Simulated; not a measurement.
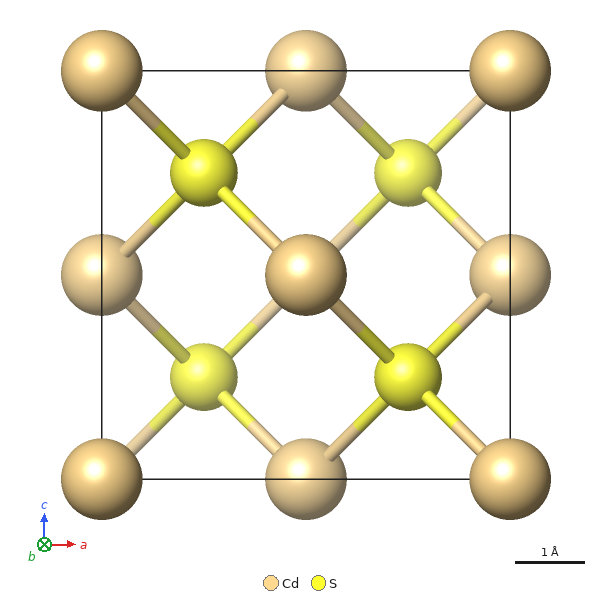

An orthographic ball-and-stick view of the structure, along the b axis. The conventional unit cell is outlined; an atom on or near a face, edge or corner is repeated at each equivalent position.

Size of the cell: a = 5.947 Å, b = 5.947 Å, c = 5.947 Å, α = 90.00°, β = 90.00°, γ = 90.00°.

Bonding distances used: Cd–S up to 3.24 Å (cut-off distances).

The composition is CdS.

### State the lattice type.

Face-centred cubic.

### What is the coordination of S?

Each S has four Cd in a tetrahedral arrangement at about 2.6 Å.

### What is the topology of the bonding, in broad terms?

The bonds build a three-dimensional framework.

Its origin is a structure as deposited in the Crystallography Open Database. The cell was then strained or its atoms displaced on purpose. The atoms were relaxed in a fixed cell with DFT, PBE, plane-wave PAW, scalar-relativistic, frozen cores.

The run behind this (2 atoms in its input) took 19 s (wall time) on one thread of Intel Xeon at 2.5 GHz (Skylake/Cascade Lake), with a peak memory of 0.42 GiB. The host was shared with other jobs. The program was a development build.
